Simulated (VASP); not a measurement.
# Atomic motion in the optical modes of SnO₂

Cassiterite (SnO₂) in the tetragonal space group P4₂/mnm. Drawn are three of the zone-centre modes. The arrows give direction and relative size of each atom's displacement. Modes computed with LDA in VASP (8 × 8 × 10 k-points), at the computed lattice constants.

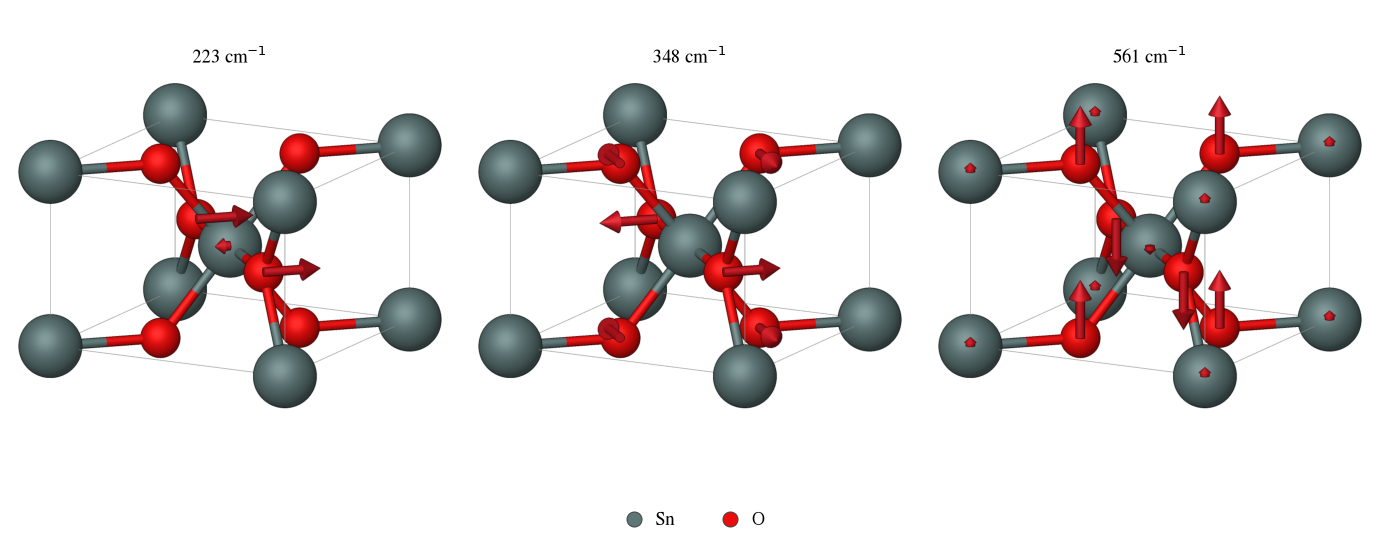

The mode at 223 cm⁻¹ is twofold, so the motion can also point elsewhere; in it O has 79 % of the kinetic energy. It absorbs infrared light. The mode at 348 cm⁻¹: the Sn atoms stay at rest and the O atoms move. It absorbs no infrared light. The mode at 561 cm⁻¹: O has 91 % of the kinetic energy. It absorbs no infrared light. For polar vibrations these are the transverse frequencies; the longitudinal partner, which the crystal's own electric field lifts, lies higher.

Run time: 6.4 min on 8 MPI ranks of AMD EPYC 9R45 (Zen 5), shared host (VASP, DFPT phonons and dielectric response, LDA, SnO2, 6 atoms, k-mesh 8×8×10, cutoff 560 eV).
